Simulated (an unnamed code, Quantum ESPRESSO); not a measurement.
# Bilayer InSe: surface electronic structure, part 5 of 6

How far below the vacuum do the levels of bilayer InSe lie, and where along the normal do they sit?

From the literature, measured:
- Band energy, 2L, depth of valence band inversion: VBM above the upper valence band at Gamma: 30 meV (micro-ARPES; exfoliated bilayer under graphene; 100 K; Graphene-covered bilayer; inversion depth comparable to its uncertainty). “Indirect to direct gap crossover in two-dimensional InSe revealed by ARPES”, 2019, arxiv:1901.06943.

The unnamed code and Quantum ESPRESSO 7.5; DFT, LDA, plane-wave PAW, default files, scalar-relativistic (the session's first sound run).

So far. Step 4 (Bands by layer): The largest force component on a free atom is 0.083 eV/Å. The relaxation held a dispersion term that this run leaves out, so the two needn't agree; the term doesn't enter the levels. Step 5 (With spin–orbit coupling): The path shows an indirect gap of 0.74 eV (valence top between K and Γ, conduction bottom at Γ). The least direct gap is 0.88 eV.

## (8) Projected DOS and spectra

Level of this step: DFT, LDA, plane waves, ultrasoft GBRV pseudopotentials, scalar-relativistic (Quantum ESPRESSO).

projwfc.x splits the states by atom and shell, which the spectra need, since each shell has its own cross section.

projwfc.in

```
&projwfc
  prefix = 'pes'
  outdir = './tmp'
  filpdos = 'pes'
  ngauss = 0
  degauss = 0.00882
  DeltaE = 0.05
  Emin = -28.6
  Emax = 13.4
/
```

On the command line:

```
> OMP_NUM_THREADS=1 mpirun -n 8 projwfc.x -in projwfc.in > projwfc.out
```

The program printed:

```text
[banner, memory and clock lines left out]
Program PROJWFC v.7.5 starts

          URL

     ./tmp/pes.save/

     IMPORTANT: XC functional enforced from input :
     Exchange-correlation= PZ
                           (   1   1   0   0   0   0   0)
     Any further DFT definition will be discarded
     Please, verify this is what you really want

     negative rho (up, down):  4.197E-04 0.000E+00

     Gaussian broadening (read from input): ngauss,degauss=   0    0.008820

     Calling projwave ....
     one sub-group per band group will be used

     linear algebra parallelized on   4 procs

  Problem Sizes
  natomwfc =           52
  nx       =           26
  nbnd     =           51
  nkstot   =            7
  npwx     =         1468
  nkb      =          144

     Atomic states used for projection
     (read from pseudopotential files):

     state #   1: atom   1 (Se ), wfc  1 (l=0 m= 1)
     state #   2: atom   1 (Se ), wfc  2 (l=1 m= 1)
     state #   3: atom   1 (Se ), wfc  2 (l=1 m= 2)
     state #   4: atom   1 (Se ), wfc  2 (l=1 m= 3)
     state #   5: atom   2 (In ), wfc  1 (l=2 m= 1)
     state #   6: atom   2 (In ), wfc  1 (l=2 m= 2)
     state #   7: atom   2 (In ), wfc  1 (l=2 m= 3)
     state #   8: atom   2 (In ), wfc  1 (l=2 m= 4)
     state #   9: atom   2 (In ), wfc  1 (l=2 m= 5)
     state #  10: atom   2 (In ), wfc  2 (l=0 m= 1)
     state #  11: atom   2 (In ), wfc  3 (l=1 m= 1)
     state #  12: atom   2 (In ), wfc  3 (l=1 m= 2)
     state #  13: atom   2 (In ), wfc  3 (l=1 m= 3)
     state #  14: atom   3 (In ), wfc  1 (l=2 m= 1)
     state #  15: atom   3 (In ), wfc  1 (l=2 m= 2)
     state #  16: atom   3 (In ), wfc  1 (l=2 m= 3)
     state #  17: atom   3 (In ), wfc  1 (l=2 m= 4)
     state #  18: atom   3 (In ), wfc  1 (l=2 m= 5)
     state #  19: atom   3 (In ), wfc  2 (l=0 m= 1)
     state #  20: atom   3 (In ), wfc  3 (l=1 m= 1)
[...]
state #  23: atom   4 (Se ), wfc  1 (l=0 m= 1)
     state #  24: atom   4 (Se ), wfc  2 (l=1 m= 1)
     state #  25: atom   4 (Se ), wfc  2 (l=1 m= 2)
     state #  26: atom   4 (Se ), wfc  2 (l=1 m= 3)
     state #  27: atom   5 (Se ), wfc  1 (l=0 m= 1)
     state #  28: atom   5 (Se ), wfc  2 (l=1 m= 1)
     state #  29: atom   5 (Se ), wfc  2 (l=1 m= 2)
     state #  30: atom   5 (Se ), wfc  2 (l=1 m= 3)
[...]
state #  41: atom   7 (In ), wfc  1 (l=2 m= 2)
     state #  42: atom   7 (In ), wfc  1 (l=2 m= 3)
     state #  43: atom   7 (In ), wfc  1 (l=2 m= 4)
     state #  44: atom   7 (In ), wfc  1 (l=2 m= 5)
     state #  45: atom   7 (In ), wfc  2 (l=0 m= 1)
     state #  46: atom   7 (In ), wfc  3 (l=1 m= 1)
     state #  47: atom   7 (In ), wfc  3 (l=1 m= 2)
     state #  48: atom   7 (In ), wfc  3 (l=1 m= 3)
     state #  49: atom   8 (Se ), wfc  1 (l=0 m= 1)
     state #  50: atom   8 (Se ), wfc  2 (l=1 m= 1)
     state #  51: atom   8 (Se ), wfc  2 (l=1 m= 2)
     state #  52: atom   8 (Se ), wfc  2 (l=1 m= 3)

 k =   0.0000000000  0.0000000000  0.0000000000
==== e(   1) =   -13.56897 eV ====
     psi = 0.502*[#  14]+0.462*[#   5]+0.013*[#  23]+0.009*[#   1]+0.003*[#  24]
          +0.003*[#   2]+0.003*[#  20]+0.003*[#  11]
    |psi|^2 = 0.999
==== e(   2) =   -13.55962 eV ====
     psi = 0.500*[#  31]+0.461*[#  40]+0.014*[#  27]+0.009*[#  49]+0.003*[#  28]
          +0.003*[#  37]+0.003*[#  50]+0.002*[#  46]
    |psi|^2 = 0.999
==== e(   3) =   -13.32598 eV ====
     psi = 0.199*[#  15]+0.199*[#  16]+0.167*[#   6]+0.167*[#   7]+0.079*[#  17]
          +0.079*[#  18]+0.050*[#   8]+0.050*[#   9]+0.003*[#  25]+0.003*[#  26]
          +0.002*[#   3]+0.002*[#   4]
    |psi|^2 = 0.999
==== e(   4) =   -13.32598 eV ====
     psi = 0.199*[#  15]+0.199*[#  16]+0.167*[#   6]+0.167*[#   7]+0.079*[#  17]
          +0.079*[#  18]+0.050*[#   8]+0.050*[#   9]+0.003*[#  25]+0.003*[#  26]
          +0.002*[#   3]+0.002*[#   4]
    |psi|^2 = 0.999
==== e(   5) =   -13.31504 eV ====
     psi = 0.197*[#  32]+0.197*[#  33]+0.170*[#  41]+0.170*[#  42]+0.077*[#  34]
          +0.077*[#  35]+0.052*[#  43]+0.052*[#  44]+0.003*[#  29]+0.003*[#  30]
          +0.002*[#  51]+0.002*[#  52]
    |psi|^2 = 0.999
==== e(   6) =   -13.31504 eV ====
     psi = 0.197*[#  32]+0.197*[#  33]+0.170*[#  41]+0.170*[#  42]+0.077*[#  34]
          +0.077*[#  35]+0.052*[#  43]+0.052*[#  44]+0.003*[#  29]+0.003*[#  30]
          +0.002*[#  51]+0.002*[#  52]
    |psi|^2 = 0.999
==== e(   7) =   -13.21671 eV ====
     psi = 0.401*[#  17]+0.401*[#  18]+0.077*[#   6]+0.077*[#   7]+0.011*[#  15]
          +0.011*[#  16]+0.008*[#   8]+0.008*[#   9]+0.003*[#  25]+0.003*[#  26]

    |psi|^2 = 0.999
==== e(   8) =   -13.21671 eV ====
     psi = 0.401*[#  17]+0.401*[#  18]+0.077*[#   6]+0.077*[#   7]+0.011*[#  15]
          +0.011*[#  16]+0.008*[#   8]+0.008*[#   9]+0.003*[#  25]+0.003*[#  26]

    |psi|^2 = 0.999
==== e(   9) =   -13.20454 eV ====
     psi = 0.400*[#  34]+0.400*[#  35]+0.075*[#  41]+0.075*[#  42]+0.010*[#  43]
          +0.010*[#  44]+0.009*[#  32]+0.009*[#  33]+0.003*[#  29]+0.003*[#  30]
          +0.002*[#   8]+0.002*[#   9]
    |psi|^2 = 0.999
==== e(  10) =   -13.20454 eV ====
     psi = 0.400*[#  34]+0.400*[#  35]+0.075*[#  41]+0.075*[#  42]+0.010*[#  43]
          +0.010*[#  44]+0.009*[#  32]+0.009*[#  33]+0.003*[#  29]+0.003*[#  30]
          +0.002*[#   8]+0.002*[#   9]
    |psi|^2 = 0.999
==== e(  11) =   -13.20221 eV ====
     psi = 0.416*[#   8]+0.416*[#   9]+0.072*[#  15]+0.072*[#  16]+0.005*[#   6]
          +0.005*[#   7]+0.003*[#   3]+0.003*[#   4]+0.002*[#  34]+0.002*[#  35]

    |psi|^2 = 0.999
==== e(  12) =   -13.20221 eV ====
     psi = 0.416*[#   8]+0.416*[#   9]+0.072*[#  15]+0.072*[#  16]+0.005*[#   6]
          +0.005*[#   7]+0.003*[#   3]+0.003*[#   4]+0.002*[#  34]+0.002*[#  35]

    |psi|^2 = 0.999
==== e(  13) =   -13.19250 eV ====
     psi = 0.414*[#  43]+0.414*[#  44]+0.074*[#  32]+0.074*[#  33]+0.007*[#  41]
          +0.007*[#  42]+0.003*[#  51]+0.003*[#  52]
    |psi|^2 = 0.999
==== e(  14) =   -13.19250 eV ====
     psi = 0.414*[#  43]+0.414*[#  44]+0.074*[#  32]+0.074*[#  33]+0.007*[#  41]
          +0.007*[#  42]+0.003*[#  51]+0.003*[#  52]
    |psi|^2 = 0.999
==== e(  15) =   -13.05651 eV ====
     psi = 0.234*[#   5]+0.188*[#  14]+0.176*[#  40]+0.132*[#  31]+0.083*[#  23]
          +0.069*[#  27]+0.027*[#   1]+0.021*[#  19]+0.020*[#  49]+0.017*[#  36]
          +0.007*[#  10]+0.006*[#  20]+0.005*[#  45]+0.005*[#  37]+0.003*[#   2]
          +0.002*[#  11]+0.002*[#  50]+0.002*[#  46]+0.001*[#  24]
    |psi|^2 = 0.999
==== e(  16) =   -13.02059 eV ====
     psi = 0.245*[#  40]+0.223*[#  31]+0.190*[#   5]+0.180*[#  14]+0.034*[#  27]
[...]
+0.017*[#  45]+0.015*[#  10]+0.013*[#  40]+0.011*[#   5]+0.001*[#  50]
          +0.001*[#   2]+0.001*[#  28]
[...]
+0.002*[#  50]
[...]
+0.001*[#   2]
[...]
+0.009*[#  24]+0.005*[#  45]+0.004*[#  10]
[...]
+0.013*[#  27]
[...]
+0.023*[#   1]
[...]
+0.003*[#  46]+0.002*[#   5]+0.002*[#  37]+0.002*[#  40]
[...]
+0.001*[#  31]+0.001*[#  14]+0.001*[#  46]
[...]
+0.002*[#  35]+0.001*[#  12]+0.001*[#  13]
[...]
+0.002*[#  35]+0.001*[#  12]+0.001*[#  13]
[...]
+0.001*[#  30]
[...]
+0.001*[#  30]
[...]
+0.002*[#  40]+0.001*[#  14]+0.001*[#  31]
[...]
+0.014*[#  11]
[...]
+0.021*[#  36]+0.021*[#  20]+0.017*[#  19]+0.007*[#  37]
[...]
+0.011*[#  27]+0.002*[#  45]
[...]
+0.009*[#  52]
[...]
+0.009*[#  52]
[...]
+0.010*[#   4]
[...]
+0.010*[#   4]
[...]
psi = 0.006*[#  20]+0.003*[#  37]+0.003*[#  11]+0.001*[#  46]
[...]
+0.006*[#  30]
[...]
+0.006*[#  30]
[...]
+0.002*[#  27]
[...]
k =   0.0000000000  0.1924500897  0.0000000000
[...]
+0.001*[#  19]
[...]
+0.003*[#  28]+0.003*[#  46]+0.002*[#  50]+0.001*[#   1]
[...]
+0.001*[#  10]+0.001*[#  20]
[...]
+0.002*[#  45]+0.001*[#  10]
[...]
+0.001*[#  22]+0.001*[#  37]
[...]
+0.002*[#  50]+0.001*[#  24]+0.001*[#  47]+0.001*[#  48]
[...]
+0.002*[#   3]+0.002*[#   4]
[...]
+0.002*[#  51]+0.002*[#  52]
[...]
+0.007*[#  16]+0.002*[#  25]+0.002*[#  26]
[...]
+0.006*[#  33]+0.003*[#  29]+0.003*[#  30]
[...]
+0.003*[#  18]+0.003*[#  14]+0.002*[#  36]+0.002*[#  45]
[...]
+0.002*[#  24]
[...]
+0.001*[#   8]+0.001*[#   9]+0.001*[#  43]+0.001*[#  44]
[...]
+0.001*[#  32]+0.001*[#  33]
[...]
+0.001*[#  29]+0.001*[#  30]
[...]
+0.001*[#  47]+0.001*[#  48]
[...]
+0.001*[#  10]+0.001*[#  11]+0.001*[#  51]+0.001*[#  52]
[...]
+0.001*[#  15]+0.001*[#  16]+0.001*[#  32]+0.001*[#  33]
[...]
k =   0.0000000000  0.3849001795  0.0000000000
[...]
+0.002*[#  32]+0.002*[#  33]+0.001*[#  14]+0.001*[#  31]
[...]
+0.003*[#  40]+0.002*[#  24]+0.001*[#  29]+0.001*[#  30]
[...]
+0.004*[#  36]+0.003*[#  10]+0.002*[#  45]+0.002*[#  23]
[...]
+0.004*[#  19]+0.003*[#  24]+0.001*[#  21]+0.001*[#  22]
[...]
+0.007*[#  50]+0.005*[#   1]+0.004*[#  10]+0.001*[#   2]
[...]
+0.002*[#  13]+0.002*[#  25]+0.002*[#  26]+0.001*[#  50]
[...]
k =   0.0000000000 -0.5773502692  0.0000000000
[...]
+0.002*[#  38]+0.002*[#  39]+0.001*[#  24]+0.001*[#  50]
[...]
k =   0.1666666667  0.2886751346  0.0000000000
[...]
+0.108*[#  33]+0.084*[#  41]+0.084*[#  42]+0.001*[#  49]
[...]
+0.002*[#  14]+0.002*[#  31]+0.002*[#  32]+0.002*[#  33]
[...]
+0.002*[#  20]+0.001*[#  14]+0.001*[#  49]+0.001*[#  19]
[...]
+0.003*[#  46]+0.003*[#  37]+0.002*[#  50]+0.002*[#  27]
[...]
+0.003*[#  24]+0.003*[#  28]
[...]
+0.003*[#   3]+0.003*[#   4]
[...]
+0.010*[#   1]+0.006*[#  23]+0.004*[#   2]+0.003*[#  28]
[...]
+0.001*[#  51]+0.001*[#  52]
[...]
+0.002*[#  46]
[...]
+0.001*[#   2]
[...]
+0.002*[#   3]+0.002*[#   4]+0.002*[#  25]+0.002*[#  26]
[...]
+0.001*[#  26]
[...]
k =   0.1666666667  0.4811252243  0.0000000000
[...]
+0.003*[#  40]+0.002*[#  24]+0.001*[#  38]+0.001*[#  39]
[...]
+0.001*[#  50]
[...]
+0.001*[#  11]+0.001*[#  20]+0.001*[#  43]+0.001*[#  44]
[...]
+0.001*[#  34]+0.001*[#  35]
[...]
+0.002*[#   3]+0.002*[#   4]
[...]
+0.002*[#  51]+0.002*[#  52]
[...]
+0.001*[#   1]
[...]
+0.001*[#  49]
[...]
+0.016*[#   9]+0.002*[#  15]+0.002*[#  16]
[...]
+0.021*[#  44]+0.002*[#  32]+0.002*[#  33]
[...]
+0.001*[#  14]
[...]
+0.001*[#  52]
[...]
+0.001*[#  14]+0.001*[#  25]+0.001*[#  26]
[...]
+0.063*[#   9]+0.046*[#  17]+0.046*[#  18]
[...]
+0.061*[#  44]+0.047*[#  34]+0.047*[#  35]
[...]
psi = 0.505*[#   5]+0.475*[#  14]+0.003*[#   8]+0.003*[#   9]+0.002*[#  17]
[...]
|psi|^2 = 1.000
==== e(  20) =   -12.80804 eV ====
     psi = 0.502*[#  40]+0.478*[#  31]+0.003*[#  43]+0.003*[#  44]+0.003*[#  34]
[...]
|psi|^2 = 1.000
==== e(  21) =   -11.20099 eV ====
     psi = 0.319*[#  27]+0.318*[#  23]+0.024*[#  32]+0.024*[#  33]+0.023*[#  15]
[...]
+0.001*[#  43]+0.001*[#  44]+0.001*[#  10]
    |psi|^2 = 0.999
==== e(  22) =   -11.00063 eV ====
     psi = 0.223*[#   1]+0.169*[#  49]+0.160*[#  27]+0.153*[#  23]+0.016*[#  12]
[...]
+0.006*[#  36]+0.005*[#  19]+0.001*[#  11]
    |psi|^2 = 0.999
==== e(  23) =   -10.94164 eV ====
     psi = 0.340*[#  49]+0.324*[#   1]+0.024*[#  23]+0.023*[#  47]+0.023*[#  48]
[...]
+0.001*[#   4]+0.001*[#  51]+0.001*[#  52]
    |psi|^2 = 1.000
==== e(  24) =   -10.89297 eV ====
     psi = 0.196*[#  27]+0.190*[#  23]+0.173*[#  49]+0.136*[#   1]+0.015*[#  32]
[...]
+0.001*[#  20]+0.001*[#  14]
    |psi|^2 = 1.000
==== e(  25) =    -5.29436 eV ====
     psi = 0.186*[#  19]+0.138*[#  36]+0.129*[#  10]+0.096*[#  45]+0.067*[#  25]
[...]
+0.005*[#   1]+0.004*[#  38]+0.004*[#  39]+0.004*[#  11]+0.004*[#  27]
          +0.004*[#  49]+0.004*[#  21]+0.004*[#  22]+0.003*[#   2]+0.003*[#  46]
          +0.002*[#  12]+0.002*[#  13]+0.002*[#  50]+0.002*[#  47]+0.002*[#  48]

    |psi|^2 = 0.995
==== e(  26) =    -5.18004 eV ====
     psi = 0.166*[#  36]+0.163*[#  45]+0.125*[#  10]+0.122*[#  19]+0.050*[#  29]
          +0.050*[#  30]+0.048*[#  51]+0.048*[#  52]+0.037*[#   3]+0.037*[#   4]
          +0.037*[#  25]+0.037*[#  26]+0.008*[#  27]+0.007*[#  23]+0.006*[#  49]
          +0.005*[#   1]+0.004*[#  50]+0.003*[#  28]+0.003*[#  47]+0.003*[#  48]
          +0.003*[#   2]+0.003*[#  21]+0.003*[#  22]+0.003*[#  38]+0.003*[#  39]
          +0.002*[#  12]+0.002*[#  13]+0.003*[#  46]+0.002*[#  37]+0.002*[#  20]
          +0.002*[#  11]+0.001*[#  24]
    |psi|^2 = 0.994
==== e(  27) =    -4.42653 eV ====
     psi = 0.141*[#  10]+0.092*[#   3]+0.
```

Numbers from this step:

```yaml
gap_from_the_dos_mesh: 0.807 eV
share_of_occupied_states_in_no_projected_shell: 0.002 of the occupied states in the window
```

The DOS has structure finer than the step of the table below, so its rows give means over 1 eV, whole bins alone (the curve runs from -15.0 to 5.38 eV). Peaks (eV: height): total -14.1: 65.8, -11.9: 11.2, -1.7: 10.6, 4.7: 11.9; Se 4p -2.5: 6.43, -2.1: 7.36, -1.7: 7.97, -1.3: 5.29; In 5p 2.2: 3.09, 2.9: 3.06, 3.9: 5.29, 4.7: 7.28; Se 4s -14.6: 3.19, -11.9: 7.82; In 5s -6.2: 4.02, -5.4: 1.78, 2.5: 2.45, 2.8: 2.43.

The DOS by E, zero at the valence-band maximum; means over each step; values in states/eV/cell:

| E (eV) | total | Se 4p | In 5p | Se 4s | In 5s | In 4d |
| --- | --- | --- | --- | --- | --- | --- |
| -14 | 33.4 | 0.139 | 0.0915 | 0.491 | 0.0611 | 32.6 |
| -13 | 2.26 | 0.0442 | 0.183 | 1.46 | 0.217 | 0.355 |
| -12 | 5.70 | 0.0503 | 0.570 | 3.90 | 0.175 | 0.999 |
| -11 | 0.00201 | 0 | 2.0e-4 | 0.00143 | 0 | 3.8e-4 |
| -10 | 0 | 0 | 0 | 0 | 0 | 0 |
| -9 | 0 | 0 | 0 | 0 | 0 | 0 |
| -8 | 0 | 0 | 0 | 0 | 0 | 0 |
| -7 | 0.0621 | 0.0253 | 0.00259 | 5.2e-4 | 0.0330 | 3.1e-4 |
| -6 | 4.36 | 1.49 | 0.379 | 0.209 | 2.24 | 0.0215 |
| -5 | 2.42 | 1.27 | 0.277 | 0.0804 | 0.775 | 0.0118 |
| -4 | 2.48 | 1.53 | 0.438 | 0.103 | 0.380 | 0.0174 |
| -3 | 5.35 | 3.47 | 1.53 | 0.0785 | 0.217 | 0.0359 |
| -2 | 7.86 | 5.86 | 1.65 | 0.0907 | 0.163 | 0.0621 |
| -1 | 4.65 | 3.01 | 1.26 | 0.0506 | 0.267 | 0.0340 |
| 0 | 0.813 | 0.528 | 0.190 | 0.0134 | 0.0650 | 0.00518 |
| 1 | 0.170 | 0.0477 | 0.0488 | 0.0143 | 0.0480 | 5.8e-4 |
| 2 | 4.63 | 1.50 | 1.47 | 0.183 | 1.11 | 0.0173 |
| 3 | 3.26 | 1.01 | 0.965 | 0.0804 | 0.976 | 0.00780 |
| 4 | 5.48 | 0.976 | 3.03 | 0.182 | 0.338 | 0.0131 |

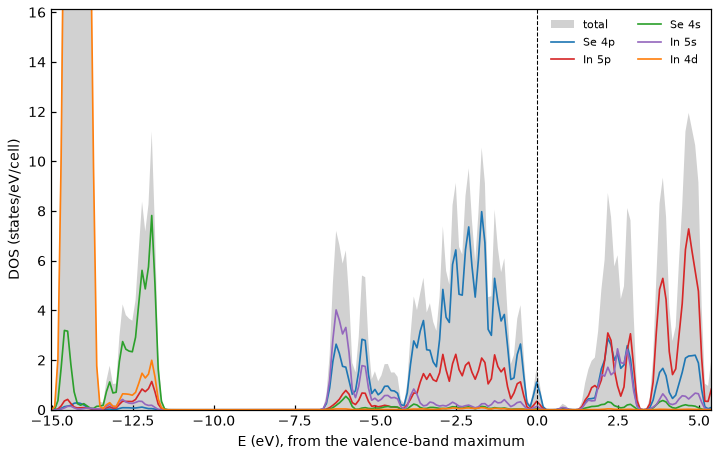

DOS against E. The peaks of deep states run off the scale.

Simulated valence spectra by photon energy, shown to 13 eV, since a deeper line would dwarf them at some energies; the 100 % can be that line's tail at the edge; this run's widths, added to any smearing of the DOS itself: Gaussian 0.2 eV, Lorentzian 0.1 eV plus 0.05 an eV of depth. Table of intensity by binding energy, zero at the valence-band maximum; values in % of the maximum within 13 eV:

```
binding energy (eV)  21.2 eV  40.8 eV  900 eV  1486.7 eV  9251.7 eV
                  0     13.3     3.67    5.57       6.44       6.28
                  2     96.3     24.1    33.5       38.6       31.5
                  4     22.6     6.57    10.8       12.8       15.9
                  6     24.0     9.89    18.9       23.5       49.2
                  8    0.878     3.90    4.03       4.10       3.02
                 10    0.304     8.51    8.58       8.64       5.93
                 12        -     53.2    65.7       72.2       97.1
```

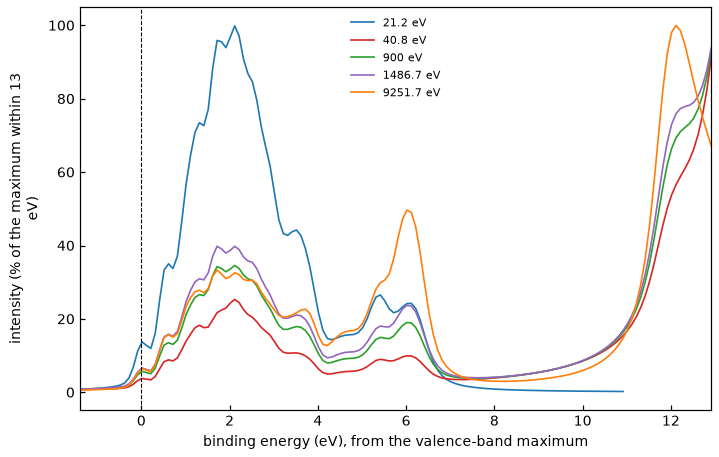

Intensity against binding energy.

Spectra as before, but with a recipe of its own (widths, and in some runs the light), which changes peak heights and what is resolved: Gaussian 0.2 eV, Lorentzian 0.1 eV plus 0.05 times the binding energy, linear light, analyser at 10°, emission 0° from the normal, Fermi edge at 20 K; some photon energies differ too.

(Part 5 of 6 ends here.)

[Logs are printed without paths, hosts, clocks, repeated set-up lines and the standing remarks that a program may print on its own settings, such as how far it seeks lower states.]

[Hosts, paths, dates, database ids (printed as entryN), source tags and the programs' standing remarks are cut or masked in the printed files.]

[Maps of the electrostatic potential energy from the unnamed code leave out the sawtooth potential of an applied field or a dipole correction, so their vacuum need not be flat; work functions include it.]
